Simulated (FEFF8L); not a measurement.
# VBiO₄: extended fine structure at the Bi L₃ edge

Clinobisvanite (VBiO₄), monoclinic, space group C2/c (No. 15), with a = 7.247 Å, b = 11.697 Å, c = 5.090 Å and β = 134.2°. The EXAFS of the Bi atoms was computed with FEFF from the structure: scattering paths within 4.9 Å, amplitude factor 0.9. Left: the oscillations, weighted by k². Right: the size of their Fourier transform over k from 3 to 14.5 1/Å. Ticks at the foot mark the neighbours' distances.

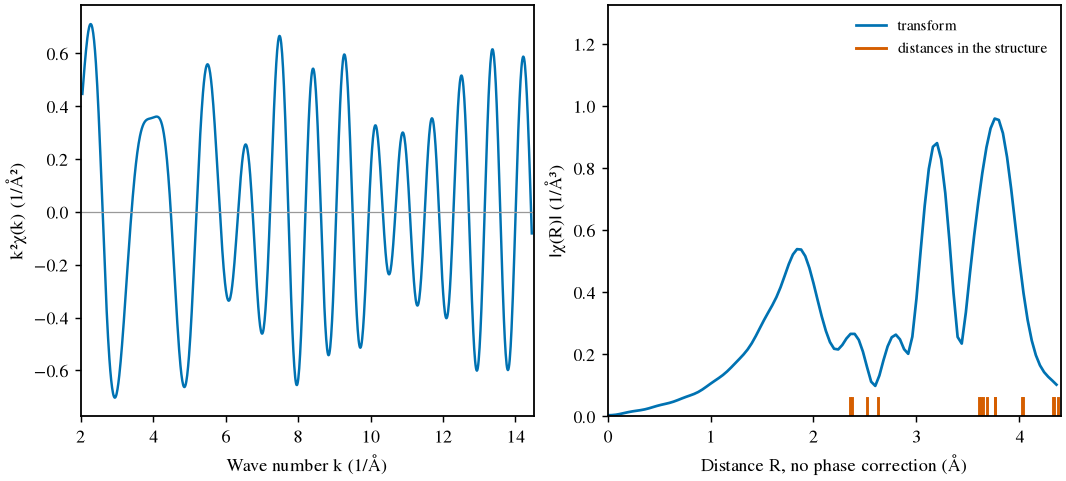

The nearest neighbours are four O at 2.35 to 2.37 Å, two O at 2.52 Å, two O at 2.63 Å, four O at 3.61 to 3.69 Å and four V at 3.62 to 3.65 Å. The transform's peaks needn't stand at these distances: no phase correction is made, shells interfere, scattering over several neighbours adds peaks of its own, and a heavy neighbour alone can give two peaks. The highest peak lies at 3.77 Å. Thermal motion is put in for 77 K by a Debye model, whose Debye temperature of 400 K is assumed. One Debye temperature serves for all pairs, so stiff bonds are damped too much and soft ones too little.

Measured cost of this study's runs, whether or not they are used above (FEFF8L, VBiO4, core hole full), all on 1 thread of Arm Neoverse N1, shared host:

| run | wall time |
| --- | --- |
| EXAFS paths | 38 s |
| EXAFS from stored paths | 0.2 s |

Each time is that of one step. Some steps read the files of earlier runs, which need not all be listed here.
